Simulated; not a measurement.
# How the atoms sit in RuP₄

RuP₄ (space group P1̄, No. 2), a = 4.697 Å, b = 7.129 Å, c = 7.507 Å, α = 111.2°, β = 90.4° and γ = 100.4°. Cell and atoms were relaxed with PBEsol.

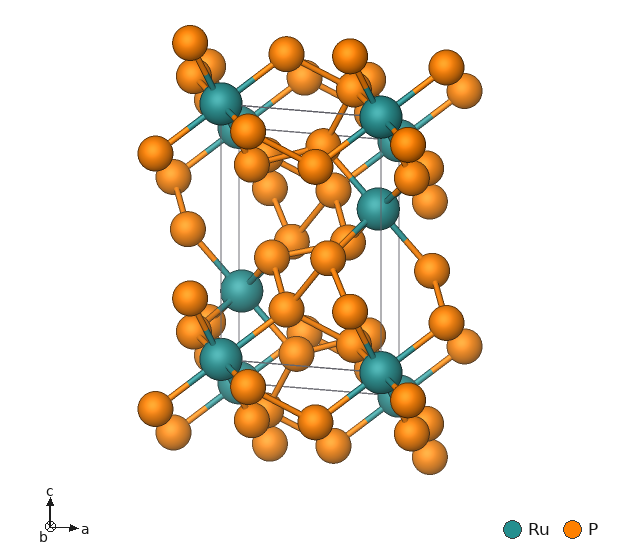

The frame is the conventional cell. Atoms beyond the cell are drawn where they complete the neighbours of those inside.

Around each Ru lie six P, at the corners of a distorted octahedron, 2.31–2.39 Å away. The RuP₆ octahedra share edges and corners with one another. Taken together, the bonds run through the whole crystal in three dimensions.

The conventional cell holds 3 formula units in 229.8 Å³, which makes a density of 4.88 g/cm³. Whether RuP₄ takes this structure at room conditions isn't tested here.

Cost of the run (cell relaxation, PBEsol, P4Ru, 15 atoms, k-mesh 6×4×4, cutoff 420 eV): 11 min of wall time on 1 thread of Arm Neoverse N1, shared host.
